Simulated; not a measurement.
# Si: a test of stability by relaxation, part 3 of 4

Aim: for Si, relax the cell, disturb the structure and relax it again and break the symmetry and see whether a relaxation comes back.

DFT PBE, scalar-relativistic, plane waves, PAW. The steps go on from the part before.

## Step 8: Relaxing from there

input.yaml

```yaml
crystal:
  lattice:
    - [-2.4092470368, 2.4092470368, 1.3226570659]
    - [2.4092470368, -2.4092470368, 1.3226570659]
    - [2.4092470368, 2.4092470368, -1.3226570659]
  atoms:
    - { symbol: Si, position: [0.2905689044, 0.7507818403, 0.458304178] }
    - { symbol: Si, position: [0.4594310956, 0.4992181597, 0.041695822] }
basis:
  ecutwfc: 420
kpoints:
  mp_grid: { grid: [14, 14, 14] }
hamiltonian:
  xc: pbe
scf:
  occupations: { method: gaussian, width: 0.15 }
output:
  forces: true
  stress: true
  eigenvalues: true
relax:
  adjacent_minimum: "off"
  f_tol: 0.01
  max_steps: 80
  cell: { stress_tol: 0.1 }
```

Command:

```
$ dft run input.yaml --threads 2 --pin off --max-ram 5120MiB --backend cpu --events-out ev --progress --plain --runs-dir out
```

Standard output:

```text
Warning: RAYON_NUM_THREADS=2 ignored (pool sized by the plan → 2); use --threads N
Engine: dft, x86_64-unknown-linux-gnu
Pseudopotentials: kind: paw
Pseudopotential: Si, paw, valence charge 4, recommended cutoff 420 eV (normal), Si.paw
Functional definition: PBE
  parameter kappa = 0.804
  parameter beta = 0.06672455060314922
  exchange = pbe_x(kappa = kappa, mu = beta*pi^2/3)
  correlation = pbe_c(beta = beta)
Crystal: 2 atoms, lattice volume = 30.709 Å³
Basis set: ecut = 420 eV, 601 PW (Γ), exchange–correlation on 50×50×50 points (8 copies of the dense FFT grid, shifted against one another)
Bands: 8, of which v1, the nominal top of the filled ones, is band 4 counted from 1 (3 counted from 0)
Symmetry: 2 space group operations
Space group: P-1 (ITA 2), of the structure as read, at distance tolerance 3.1e-5 Å
k-points: 1376 of 2744
Non-local potential: Si, projectors of the file, l = 0: 2, l = 1: 2, l = 2: 2
PAW form: soft (Blöchl's): semilocal exchange-correlation on the pseudo side does not see the compensation charge
PAW one-centre angular grid: Si, 110 points (default); XC on 64 Gauss nodes
Initial density: superposition of atomic densities (neutral atoms: chi_scale 0, normalization atom), corrected by the library's trained network
Initial wavefunctions: pseudopotential atomic-orbital guess
Functional: x = pbe(κ = 0.804, μ = 0.2195149727645171), c = pbe(β = 0.06672455060314922)
SCF iter   1: F=—  HF=-1270.233289 eV  |F-HF|=—  |Δ(HF+E_count)|=         —  Δρ=2.52e-3  dr2=1.66e-3  ethr=1.77e-3  ⟨swp⟩=5.1  Hψ=89082  notcnv=0
preconditioner: auto → none  [metal: Δε(μ)=0.007 eV  Ē_g=10.072 eV  σ=0.150 eV  W_gap=0.03  n_scr=4 (ndim 8)  ℏωp=19.0 eV  f_vac=0.000  D(μ)=0.80/eV (n_scr^D=4)  sad-step TF]
SCF iter   2: F=—  HF=-1270.233607 eV  |F-HF|=—  |Δ(HF+E_count)|=   3.18e-4  Δρ=1.45e-3  dr2=5.16e-4  ethr=2.07e-5  ⟨swp⟩=1.4  Hψ=23154  notcnv=0
SCF iter   3: F=—  HF=-1270.233688 eV  |F-HF|=—  |Δ(HF+E_count)|=   8.08e-5  Δρ=3.46e-4  dr2=6.79e-5  ethr=6.45e-6  ⟨swp⟩=2.0  Hψ=16329  notcnv=0
SCF iter   4: F=—  HF=-1270.233664 eV  |F-HF|=—  |Δ(HF+E_count)|=   2.42e-5  Δρ=9.16e-5  dr2=3.48e-6  ethr=8.48e-7  ⟨swp⟩=2.0  Hψ=14659  notcnv=0
iter 5 did not close the SCF: its close was put off for the readings that it lacked (scf_convergence_deferred on its scf_iter line)
SCF iter   5: F=-1270.233664 eV  HF=-1270.233664 eV  |F-HF|=3.64e-8  |Δ(HF+E_count)|=   3.70e-7  Δρ=1.01e-5  dr2=1.74e-8  ethr=4.34e-8  ⟨swp⟩=2.4  Hψ=16129  notcnv=0
SCF iter   6: F=-1270.233664 eV  HF=-1270.233664 eV  |F-HF|=1.30e-8  |Δ(HF+E_count)|=   4.64e-8  Δρ=6.32e-6  dr2=1.80e-8  ethr=2.18e-10  ⟨swp⟩=2.4  Hψ=39615  notcnv=0
SCF 1 converged in 6 iterations: F = -1270.233664 eV  dr2 = 1.80e-8
relax step   1: F+E_penalty+E_count = -1270.23366354 eV  Δ(F+E_penalty+E_count) = +0.000e0 eV  max|allowed force component| = 4.991e0 eV/Å  Δτ_max = 0.0000 Å  P = +11.807 GPa  Ω = 30.709 Å³  (6 SCF iters, dr2 threshold 1.00e-7 eV, accepted)
Crystal: 2 atoms, lattice volume = 30.261 Å³
Basis set: ecut = 420 eV, 585 PW (Γ), exchange–correlation on 50×50×50 points (8 copies of the dense FFT grid, shifted against one another)
Initial density: handed on by an earlier stage of this run
Initial wavefunctions: those handed on with the density
iter 1 solved again at ethr=1.07e-3 eV; its pass at ethr=3.10e-3 eV (dr2=8.58e-2 eV) is discarded
SCF iter   1: F=—  HF=-1270.968060 eV  |F-HF|=—  |Δ(HF+E_count)|=         —  Δρ=1.54e-2  dr2=8.37e-2  ethr=1.07e-3  ⟨swp⟩=1.0  Hψ=104579  notcnv=0
preconditioner: auto → none  [metal: Δε(μ)=0.003 eV  Ē_g=10.136 eV  σ=0.150 eV  W_gap=0.01  n_scr=4 (ndim 8)  ℏωp=19.1 eV  f_vac=0.000  D(μ)=0.71/eV (n_scr^D=4)]
SCF iter   2: F=—  HF=-1270.941376 eV  |F-HF|=—  |Δ(HF+E_count)|=   2.67e-2  Δρ=5.30e-3  dr2=4.94e-3  ethr=1.05e-3  ⟨swp⟩=2.7  Hψ=17506  notcnv=0
SCF iter   3: F=—  HF=-1270.940764 eV  |F-HF|=—  |Δ(HF+E_count)|=   6.11e-4  Δρ=2.03e-3  dr2=6.38e-4  ethr=6.17e-5  ⟨swp⟩=1.0  Hψ=11095  notcnv=0
SCF iter   4: F=—  HF=-1270.940747 eV  |F-HF|=—  |Δ(HF+E_count)|=   1.76e-5  Δρ=1.84e-4  dr2=5.28e-6  ethr=7.98e-6  ⟨swp⟩=1.1  Hψ=11156  notcnv=0
SCF iter   5: F=—  HF=-1270.940750 eV  |F-HF|=—  |Δ(HF+E_count)|=   2.99e-6  Δρ=1.67e-5  dr2=5.35e-8  ethr=2.50e-9  ⟨swp⟩=3.8  Hψ=58339  notcnv=0
SCF iter   6: F=-1270.940750 eV  HF=-1270.940750 eV  |F-HF|=1.40e-9  |Δ(HF+E_count)|=  6.05e-10  Δρ=2.63e-6  dr2=2.58e-9  ethr=6.69e-10  ⟨swp⟩=2.0  Hψ=38662  notcnv=0
SCF 2 converged in 6 iterations: F = -1270.940750 eV  dr2 = 2.58e-9
relax step   2: F+E_penalty+E_count = -1270.94074980 eV  Δ(F+E_penalty+E_count) = -7.071e-1 eV  max|allowed force component| = 1.193e0 eV/Å  Δτ_max = 0.1305 Å  P = +3.337 GPa  Ω = 30.261 Å³  energy of the carried Pulay correction = +7.603e-5 eV  (6 SCF iters, dr2 threshold 2.00e-7 eV, accepted)
Crystal: 2 atoms, lattice volume = 30.454 Å³
Basis set: ecut = 420 eV, 583 PW (Γ), exchange–correlation on 50×50×50 points (8 copies of the dense FFT grid, shifted against one another)
iter 1 solved again at ethr=1.05e-3 eV; its pass at ethr=3.10e-3 eV (dr2=8.38e-2 eV) is discarded
SCF iter   1: F=—  HF=-1271.059440 eV  |F-HF|=—  |Δ(HF+E_count)|=         —  Δρ=1.36e-2  dr2=8.39e-2  ethr=1.05e-3  ⟨swp⟩=1.0  Hψ=103533  notcnv=0
preconditioner: auto → none  [metal: Δε(μ)=0.000 eV  Ē_g=10.104 eV  σ=0.150 eV  W_gap=0.00  n_scr=4 (ndim 8)  ℏωp=19.0 eV  f_vac=0.000  D(μ)=0.73/eV (n_scr^D=4)]
SCF iter   2: F=—  HF=-1271.031595 eV  |F-HF|=—  |Δ(HF+E_count)|=   2.78e-2  Δρ=3.78e-3  dr2=2.56e-3  ethr=1.05e-3  ⟨swp⟩=2.8  Hψ=18819  notcnv=0
SCF iter   3: F=—  HF=-1271.031490 eV  |F-HF|=—  |Δ(HF+E_count)|=   1.05e-4  Δρ=1.72e-3  dr2=4.79e-4  ethr=3.20e-5  ⟨swp⟩=1.1  Hψ=11158  notcnv=0
SCF iter   4: F=—  HF=-1271.031503 eV  |F-HF|=—  |Δ(HF+E_count)|=   1.37e-5  Δρ=9.22e-5  dr2=1.38e-6  ethr=5.99e-6  ⟨swp⟩=1.0  Hψ=11016  notcnv=0
SCF iter   5: F=—  HF=-1271.031505 eV  |F-HF|=—  |Δ(HF+E_count)|=   2.07e-6  Δρ=1.11e-5  dr2=2.36e-8  ethr=2.50e-9  ⟨swp⟩=6.0  Hψ=59957  notcnv=0
SCF iter   6: F=-1271.031505 eV  HF=-1271.031505 eV  |F-HF|=7.03e-11  |Δ(HF+E_count)|=  5.73e-10  Δρ=1.24e-6  dr2=3.45e-10  ethr=2.95e-10  ⟨swp⟩=2.0  Hψ=38299  notcnv=0
SCF 3 converged in 6 iterations: F = -1271.031505 eV  dr2 = 3.45e-10
relax step   3: F+E_penalty+E_count = -1271.03150545 eV  Δ(F+E_penalty+E_count) = -9.076e-2 eV  max|allowed force component| = 1.608e-1 eV/Å  Δτ_max = 0.0975 Å  P = +0.615 GPa  Ω = 30.454 Å³  energy of the carried Pulay correction = +4.314e-5 eV  (6 SCF iters, dr2 threshold 2.00e-7 eV, accepted)
Crystal: 2 atoms, lattice volume = 30.569 Å³
Basis set: ecut = 420 eV, 591 PW (Γ), exchange–correlation on 50×50×50 points (8 copies of the dense FFT grid, shifted against one another)
iter 1 solved again at ethr=6.37e-5 eV; its pass at ethr=3.10e-3 eV (dr2=5.10e-3 eV) is discarded
SCF iter   1: F=—  HF=-1271.043697 eV  |F-HF|=—  |Δ(HF+E_count)|=         —  Δρ=4.41e-3  dr2=5.03e-3  ethr=6.37e-5  ⟨swp⟩=1.0  Hψ=102403  notcnv=0
preconditioner: auto → none  [metal: Δε(μ)=0.016 eV  Ē_g=10.080 eV  σ=0.150 eV  W_gap=0.06  n_scr=4 (ndim 8)  ℏωp=19.0 eV  f_vac=0.000  D(μ)=0.80/eV (n_scr^D=4)]
SCF iter   2: F=—  HF=-1271.042980 eV  |F-HF|=—  |Δ(HF+E_count)|=   7.18e-4  Δρ=1.91e-3  dr2=6.34e-4  ethr=6.29e-5  ⟨swp⟩=1.6  Hψ=13483  notcnv=0
SCF iter   3: F=—  HF=-1271.043049 eV  |F-HF|=—  |Δ(HF+E_count)|=   6.99e-5  Δρ=5.67e-4  dr2=5.75e-5  ethr=7.92e-6  ⟨swp⟩=1.0  Hψ=11008  notcnv=0
SCF iter   4: F=—  HF=-1271.043058 eV  |F-HF|=—  |Δ(HF+E_count)|=   8.93e-6  Δρ=4.73e-5  dr2=4.46e-7  ethr=7.19e-7  ⟨swp⟩=1.2  Hψ=11543  notcnv=0
SCF iter   5: F=-1271.043058 eV  HF=-1271.043058 eV  |F-HF|=5.93e-10  |Δ(HF+E_count)|=   5.85e-8  Δρ=3.31e-6  dr2=2.97e-9  ethr=2.50e-9  ⟨swp⟩=5.1  Hψ=57686  notcnv=0
SCF 4 converged in 5 iterations: F = -1271.043058 eV  dr2 = 2.97e-9
relax step   4: F+E_penalty+E_count = -1271.04305843 eV  Δ(F+E_penalty+E_count) = -1.155e-2 eV  max|allowed force component| = 8.575e-2 eV/Å  Δτ_max = 0.0719 Å  P = +0.460 GPa  Ω = 30.569 Å³  energy of the carried Pulay correction = +2.365e-5 eV  (5 SCF iters, dr2 threshold 2.00e-7 eV, accepted)
Crystal: 2 atoms, lattice volume = 30.691 Å³
iter 1 solved again at ethr=3.95e-6 eV; its pass at ethr=3.10e-3 eV (dr2=3.16e-4 eV) is discarded
SCF iter   1: F=—  HF=-1271.045070 eV  |F-HF|=—  |Δ(HF+E_count)|=         —  Δρ=1.23e-3  dr2=3.17e-4  ethr=3.95e-6  ⟨swp⟩=2.3  Hψ=98557  notcnv=0
preconditioner: auto → none  [metal: Δε(μ)=0.003 eV  Ē_g=10.053 eV  σ=0.150 eV  W_gap=0.01  n_scr=4 (ndim 8)  ℏωp=19.0 eV  f_vac=0.000  D(μ)=0.82/eV (n_scr^D=4)]
SCF iter   2: F=—  HF=-1271.045054 eV  |F-HF|=—  |Δ(HF+E_count)|=   1.52e-5  Δρ=5.80e-4  dr2=5.91e-5  ethr=3.95e-6  ⟨swp⟩=1.0  Hψ=11036  notcnv=0
SCF iter   3: F=—  HF=-1271.045062 eV  |F-HF|=—  |Δ(HF+E_count)|=   7.18e-6  Δρ=1.12e-4  dr2=4.79e-6  ethr=7.39e-7  ⟨swp⟩=1.0  Hψ=11160  notcnv=0
SCF iter   4: F=-1271.045061 eV  HF=-1271.045061 eV  |F-HF|=5.44e-9  |Δ(HF+E_count)|=   1.13e-6  Δρ=1.10e-5  dr2=3.04e-8  ethr=2.50e-9  ⟨swp⟩=3.4  Hψ=50195  notcnv=0
SCF 5 converged in 4 iterations: F = -1271.045061 eV  dr2 = 3.04e-8
relax step   5: F+E_penalty+E_count = -1271.04506053 eV  Δ(F+E_penalty+E_count) = -2.002e-3 eV  max|allowed force component| = 6.410e-3 eV/Å  Δτ_max = 0.0195 Å  P = +0.057 GPa  Ω = 30.691 Å³  energy of the carried Pulay correction = +3.010e-6 eV  (4 SCF iters, dr2 threshold 2.00e-7 eV, accepted)
Crystal: 2 atoms, lattice volume = 30.719 Å³
iter 1 solved again at ethr=7.92e-7 eV; its pass at ethr=3.10e-3 eV (dr2=6.33e-5 eV) is discarded
SCF iter   1: F=—  HF=-1271.045235 eV  |F-HF|=—  |Δ(HF+E_count)|=         —  Δρ=5.80e-4  dr2=6.16e-5  ethr=7.92e-7  ⟨swp⟩=2.2  Hψ=96517  notcnv=0
preconditioner: auto → none  [metal: Δε(μ)=0.000 eV  Ē_g=10.048 eV  σ=0.150 eV  W_gap=0.00  n_scr=4 (ndim 8)  ℏωp=18.9 eV  f_vac=0.000  D(μ)=0.81/eV (n_scr^D=4)]
SCF iter   2: F=—  HF=-1271.045237 eV  |F-HF|=—  |Δ(HF+E_count)|=   1.95e-6  Δρ=2.76e-4  dr2=1.24e-5  ethr=7.70e-7  ⟨swp⟩=1.0  Hψ=11008  notcnv=0
SCF iter   3: F=—  HF=-1271.045240 eV  |F-HF|=—  |Δ(HF+E_count)|=   2.66e-6  Δρ=2.51e-5  dr2=1.94e-7  ethr=1.55e-7  ⟨swp⟩=1.0  Hψ=11008  notcnv=0
SCF iter   4: F=-1271.045239 eV  HF=-1271.045239 eV  |F-HF|=8.53e-9  |Δ(HF+E_count)|=   3.59e-8  Δρ=4.78e-6  dr2=1.27e-8  ethr=7.07e-10  ⟨swp⟩=4.5  Hψ=37997  notcnv=0
SCF 6 converged in 4 iterations: F = -1271.045239 eV  dr2 = 1.27e-8
relax step   6: F+E_penalty+E_count = -1271.04523948 eV  Δ(F+E_penalty+E_count) = -1.790e-4 eV  max|allowed force component| = 1.249e-3 eV/Å  Δτ_max = 0.0123 Å  P = -0.019 GPa  Ω = 30.719 Å³  energy of the carried Pulay correction = -1.550e-6 eV  (4 SCF iters, dr2 threshold 5.66e-8 eV, accepted)
Crystal: 2 atoms, lattice volume = 30.731 Å³
iter 1 solved again at ethr=8.66e-7 eV; its pass at ethr=3.10e-3 eV (dr2=6.93e-5 eV) is discarded
SCF iter   1: F=—  HF=-1271.045315 eV  |F-HF|=—  |Δ(HF+E_count)|=         —  Δρ=6.09e-4  dr2=6.75e-5  ethr=8.66e-7  ⟨swp⟩=2.2  Hψ=97572  notcnv=0
preconditioner: auto → none  [metal: Δε(μ)=0.000 eV  Ē_g=10.046 eV  σ=0.150 eV  W_gap=0.00  n_scr=4 (ndim 8)  ℏωp=18.9 eV  f_vac=0.000  D(μ)=0.81/eV (n_scr^D=4)]
SCF iter   2: F=—  HF=-1271.045317 eV  |F-HF|=—  |Δ(HF+E_count)|=   2.33e-6  Δρ=2.90e-4  dr2=1.36e-5  ethr=8.43e-7  ⟨swp⟩=1.0  Hψ=11008  notcnv=0
SCF iter   3: F=—  HF=-1271.045320 eV  |F-HF|=—  |Δ(HF+E_count)|=   3.16e-6  Δρ=2.17e-5  dr2=7.58e-8  ethr=1.70e-7  ⟨swp⟩=1.0  Hψ=11008  notcnv=0
SCF iter   4: F=-1271.045320 eV  HF=-1271.045320 eV  |F-HF|=1.74e-9  |Δ(HF+E_count)|=   3.13e-9  Δρ=2.00e-6  dr2=2.44e-9  ethr=5.29e-10  ⟨swp⟩=4.1  Hψ=35451  notcnv=0
SCF 7 converged in 4 iterations: F = -1271.045320 eV  dr2 = 2.44e-9
relax step   7: F+E_penalty+E_count = -1271.04532032 eV  Δ(F+E_penalty+E_count) = -8.084e-5 eV  max|allowed force component| = 3.357e-3 eV/Å  Δτ_max = 0.0134 Å  P = -0.049 GPa  Ω = 30.731 Å³  energy of the carried Pulay correction = -3.625e-6 eV  (4 SCF iters, dr2 threshold 4.23e-8 eV, accepted)
Crystal: 2 atoms, lattice volume = 30.723 Å³
iter 1 solved again at ethr=1.06e-7 eV; its pass at ethr=3.10e-3 eV (dr2=8.47e-6 eV) is discarded
SCF iter   1: F=—  HF=-1271.045349 eV  |F-HF|=—  |Δ(HF+E_count)|=         —  Δρ=2.08e-4  dr2=9.13e-6  ethr=1.06e-7  ⟨swp⟩=2.2  Hψ=92353  notcnv=0
preconditioner: auto → none  [metal: Δε(μ)=0.010 eV  Ē_g=10.048 eV  σ=0.150 eV  W_gap=0.04  n_scr=4 (ndim 8)  ℏωp=18.9 eV  f_vac=0.000  D(μ)=0.81/eV (n_scr^D=4)]
SCF iter   2: F=—  HF=-1271.045349 eV  |F-HF|=—  |Δ(HF+E_count)|=   8.15e-8  Δρ=9.53e-5  dr2=1.54e-6  ethr=1.06e-7  ⟨swp⟩=1.0  Hψ=11008  notcnv=0
SCF iter   3: F=-1271.045349 eV  HF=-1271.045349 eV  |F-HF|=6.39e-9  |Δ(HF+E_count)|=   2.27e-7  Δρ=1.19e-5  dr2=2.21e-8  ethr=1.19e-9  ⟨swp⟩=3.3  Hψ=41821  notcnv=0
SCF 8 converged in 3 iterations: F = -1271.045349 eV  dr2 = 2.21e-8
relax step   8: F+E_penalty+E_count = -1271.04534888 eV  Δ(F+E_penalty+E_count) = -2.856e-5 eV  max|allowed force component| = 1.918e-3 eV/Å  Δτ_max = 0.0046 Å  P = -0.014 GPa  Ω = 30.723 Å³  energy of the carried Pulay correction = -2.298e-6 eV  (3 SCF iters, dr2 threshold 9.49e-8 eV, accepted)
Initial wavefunctions: pseudopotential atomic-orbital guess (no wavefunctions were taken with the density)
iter 1 solved again at ethr=1.33e-8 eV; its pass at ethr=3.10e-3 eV (dr2=1.06e-6 eV) is discarded
SCF iter   1: F=—  HF=-1271.045362 eV  |F-HF|=—  |Δ(HF+E_count)|=         —  Δρ=1.42e-5  dr2=2.35e-8  ethr=1.33e-8  ⟨swp⟩=3.1  Hψ=120327  notcnv=0
SCF iter   2: F=—  HF=-1271.045362 eV  |F-HF|=—  |Δ(HF+E_count)|=   4.39e-7  Δρ=7.24e-6  dr2=5.68e-9  ethr=2.94e-10  ⟨swp⟩=1.0  Hψ=11080  notcnv=0
SCF iter   3: F=—  HF=-1271.045362 eV  |F-HF|=—  |Δ(HF+E_count)|=   8.10e-9  Δρ=8.19e-7  dr2=3.52e-10  ethr=7.10e-11  ⟨swp⟩=1.6  Hψ=13462  notcnv=0
SCF iter   4: F=-1271.045362 eV  HF=-1271.045362 eV  |F-HF|=0.00e0  |Δ(HF+E_count)|=  9.09e-11  Δρ=6.79e-8  dr2=6.12e-13  ethr=1.00e-12  ⟨swp⟩=4.4  Hψ=36200  notcnv=0
SCF 9 converged in 4 iterations: F = -1271.045362 eV  dr2 = 6.12e-13
relax step   9: F+E_penalty+E_count = -1271.04536244 eV  Δ(F+E_penalty+E_count) = -1.356e-5 eV  max|allowed force component| = 1.899e-3 eV/Å  Δτ_max = 0.0000 Å  P = -0.016 GPa  Ω = 30.723 Å³  stress off target by 9.13e-2 GPa  SCF on the basis re-selected at this cell (its energy is not comparable with the rows above)  (4 SCF iters)
basis re-selected at this cell: Δ(F+E_penalty+E_count) = -1.356e-5 eV, ΔP = -0.002 GPa vs the last step (what re-selecting the basis moved, of the pressure what is left beyond the Pulay correction that the steps carried, after the strain that the cell walked since its last selection, with what the two solves' SCF thresholds leave and, on support functions, any second-order correction that the steps lacked; it is no measure of the basis error at this ecutwfc). This SCF's stress stands 9.13e-2 GPa from its target on what of the cell is left free (relax.cell.stress_tol is 1.00e-1 GPa) and its largest allowed force component is 1.90e-3 eV/Å (relax.f_tol is 1.00e-2 eV/Å): within both
SCF converged after 4 iterations
Free energy (F): -1271.045362 eV
Harris-Foulkes:  -1271.045362 eV  (|F-HF|=0.00e0)
Internal energy: -1271.036235 eV  (E = F + TS)
E sigma→0 (E₀):  -1271.040799 eV
Entropy (-TS):   -0.009128 eV (-4.564 meV/atom)
Fermi energy:    9.587770 eV
--- Per-component energies (eV) ---
  E_band       = 33.318701
  E_kinetic    = 81.594870
  E_local      = -4.862088  (includes V_loc(G=0)·N_el)
  E_nonlocal   = 50.962174
  E_hartree    = 2.440455
  E_xc         = -111.443755
  E_vxc        = -94.954940  (∫ρ·V_xc dr)
  E_paw        = -1024.842322  (= ΣΔE_a)
  E_vpaw       = -4.302238  (= ΣTr[D̂ρ^β])
  E_aug_tail   = 0.000014  (compensation charges beyond the density's cutoff)
  E_ewald      = -264.885582
  E_smearing   = -0.009128  (= −TS)
  E_closure    = 0.000000  (closes the sum)
  Σ components = -1271.045362   (vs F -1271.045362, Δ=0.00e0)
--- Forces (eV/Å), atoms counted from 1 ---
  atom   1  Si    -0.00151636    -0.00002290     0.00189873
  atom   2  Si     0.00151636     0.00002290    -0.00189873
  max |Σ_I F_I| component: 0.00e0 eV/Å
--- Stress (GPa, compression-positive) ---
       -0.087959      -0.018760       0.004269
       -0.018760       0.017335      -0.000680
        0.004269      -0.000680       0.022654
  P = ⅓ Tr σ = -0.0160 GPa (-0.160 kbar)
--- Band table (eV; the first three rows and the last of 1376) ---
  k-point 0: bands = ["-4.0916", "7.1332", "7.1513", "7.6184", "11.2149", "17.0530", "18.4140", "18.4618"]
  k-point 1: bands = ["-4.0280", "6.0509", "7.2023", "8.4486", "11.6352", "16.3032", "18.0243", "18.5488"]
  k-point 2: bands = ["-3.8373", "4.6953", "7.3750", "9.1245", "12.7943", "15.1163", "17.1316", "18.3633"]
  k-point 1375: bands = ["1.3395", "1.3667", "2.8745", "2.8796", "15.1859", "15.1975", "22.4440", "22.4683"]
--- Relaxed structure (8 steps of the walk, 8 accepted, 1 SCFs on fresh bases) ---
  F+E_penalty+E_count = -1271.04536244 eV   max|allowed force component| = 1.899e-3 eV/Å   (the final SCF, on the basis selected at the relaxed cell)
  cell:  # Å, volume = 30.7229 Å³
    - [-2.40088136464917, 2.3974485811107913, 1.3341864959114302]
    - [2.400821195434196, -2.397434374637463, 1.3340510190661672]
    - [2.4014062065220547, 2.3979592165103476, -1.334160618528205]
  atoms:
    - { symbol: Si, position: [0.2506124932895638, 0.7506421230987075, 0.5000300932081354] }
    - { symbol: Si, position: [0.4993875067104363, 0.4993578769012923, -3.0093208135597094e-5] }
```

Run time: 87 s. Hardware: 2 threads of Intel Xeon at 2.60GHz (Ice Lake), shared host; peak memory 0.77 GiB.

The steps of the relaxation:

```csv
step,E - E(step 1) (eV/cell),largest force component (eV/Å),pressure (GPa),volume (Å³)
1,0.0000,4.9905,11.81,30.71
2,-0.7071,1.1930,3.34,30.26
3,-0.7978,0.1608,0.61,30.45
4,-0.8094,0.0858,0.46,30.57
5,-0.8114,0.0064,0.06,30.69
6,-0.8116,0.0012,-0.02,30.72
7,-0.8117,0.0034,-0.05,30.73
8,-0.8117,0.0019,-0.01,30.72
9,-0.8117,0.0019,-0.02,30.72
```

Step 1 is the start. Step 9 repeats the geometry before it on a plane-wave basis chosen anew for that cell, so its energy need not be comparable with the rows above.

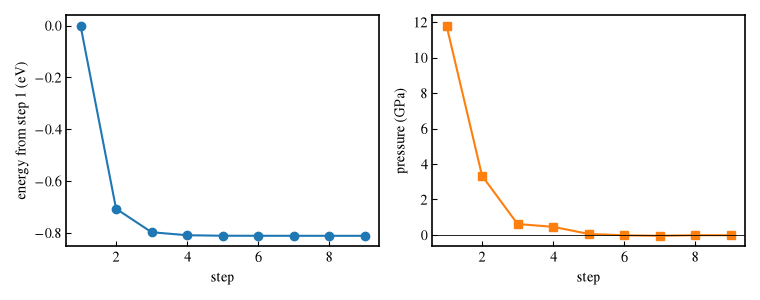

Energy and pressure along the relaxation.

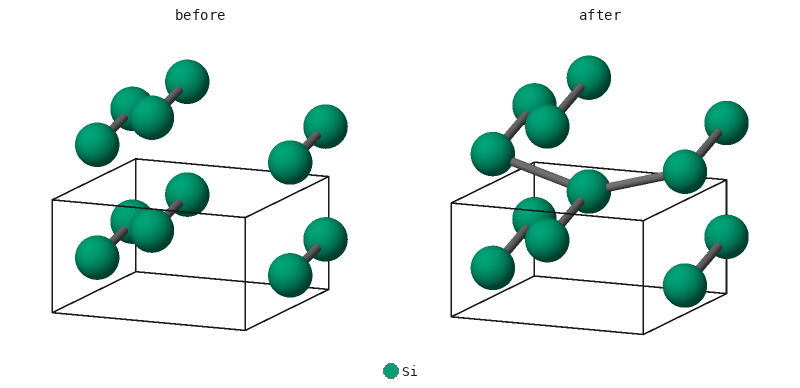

Before and after, at one scale.

|  | before | after | change |
| --- | --- | --- | --- |
| a (Å) | 3.655 | 3.646 | -0.2 % |
| b (Å) | 3.655 | 3.646 | -0.3 % |
| c (Å) | 3.655 | 3.646 | -0.2 % |
| α (°) | 97.53 | 97.62 | +0.1 % |
| β (°) | 97.53 | 97.77 | +0.2 % |
| γ (°) | 137.57 | 137.07 | -0.4 % |
| volume (Å³/atom) | 15.35 | 15.36 | 0.0 % |
| shortest distance (Å) | 2.064 | 2.490 | +20.6 % |
| space group (0.01 Å) | P-1 | I4_1/amd | changed |

## Step 9: A further run, with the input changed

input.yaml

```yaml
crystal:
  lattice:
    - [-2.4008813646, 2.3974485811, 1.3341864959]
    - [2.4008211954, -2.3974343746, 1.3340510191]
    - [2.4014062065, 2.3979592165, -1.3341606185]
  atoms:
    - { symbol: si, position: [0.2506124933, 0.7506421231, 0.5000300932] }
    - { symbol: Si, position: [0.4993875067, 0.4993578769, -3.00932e-05] }
basis:
  ecutwfc: 420
kpoints:
  mp_grid: { grid: [14, 14, 14] }
hamiltonian:
  xc: pbe
scf:
  occupations: { method: gaussian, width: 0.15 }
  max_iter: 75
output:
  forces: true
  eigenvalues: true
  stress: true
```

Command:

```
$ dft run input.yaml --threads 2 --pin off --max-ram 5120MiB --backend cpu --events-out ev --progress --plain --runs-dir out
```

Standard output:

```text
Error: YAML parse error: error: line 7 column 17: `si` is not an element symbol (H … Og, case-exact)
 --> <input>:7:17
  |
5 |     - [2.4014062065, 2.3979592165, -1.3341606185]
6 |   atoms:
7 |     - { symbol: si, position: [0.2506124933, 0.7506421231, 0.5000300932] }
  |                 ^ `si` is not an element symbol (H … Og, case-exact)
8 |     - { symbol: Si, position: [0.4993875067, 0.4993578769, -3.00932e-05] }
9 | basis:
  |
```

It took 0.03 s on 2 threads of Intel Xeon at 2.60GHz (Ice Lake), shared host; peak memory 0.028 GiB.

## Step 10: Diagnosis

The run ended at the input check. Its message: «line 7 column 17: `si` is not an element symbol (H … Og, case-exact)»

The element symbol can't be resolved, so no basis or potential can be found for that atom.

Remedy: mend the symbol.

(Continued in part 4 of 4.)
